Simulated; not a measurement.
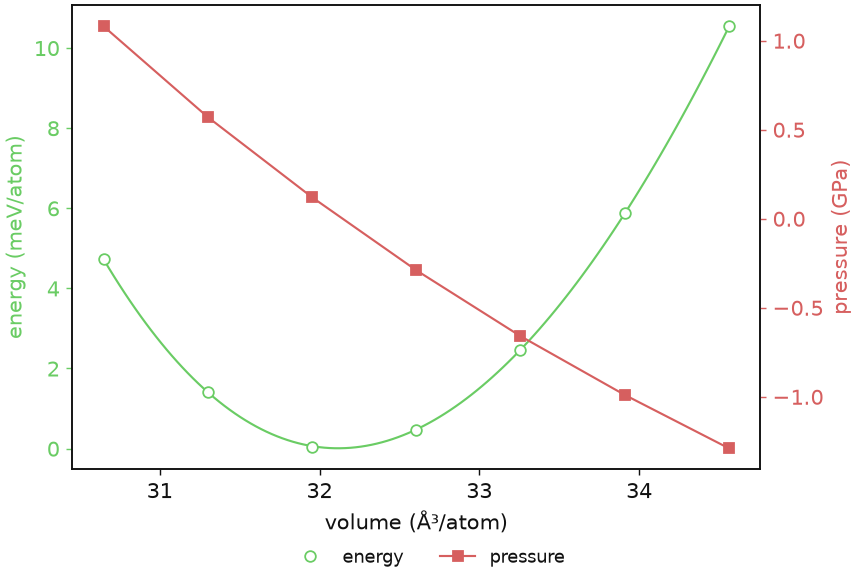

Plotted: energy and pressure against volume for Na₂Te, space group Fm-3m (No. 225).

Cell as given: a = 5.172 Å, b = 5.172 Å, c = 5.172 Å, α = 60.00°, β = 60.00°, γ = 60.00°; 3 atoms.

Method: all-electron LAPW DFT, no spin polarisation; energies at scaled volumes of the given cell, shape and fractions fixed, counted from the fit's minimum, third-order Birch-Murnaghan fit. Level: r2SCAN.

k mesh 6×6×6; occupations Fermi–Dirac; smearing width 0.05 eV; potentials all electron LAPW, scalar relativistic; program settings basis error eV/atom 0.002.

Q: Give the fitted equation-of-state parameters.

A: A third-order Birch–Murnaghan fit gives V0 = 32.12 Å³/atom, B0 = 20.7 GPa and B′ = 4.5.

Q: Read off the course of the pressure.

A: It falls from 1.08 GPa at volume 30.65 Å³/atom to −1.29 GPa at 34.56 Å³/atom, and changes sign near 32.14 Å³/atom.

Timing: a run of the r2SCAN equation of state behind this (3 atoms in its input) needed 30 s of wall time on 2 threads of Intel Xeon Platinum 8259CL (Skylake/Cascade Lake). The host was shared with other jobs. The program was a development build.
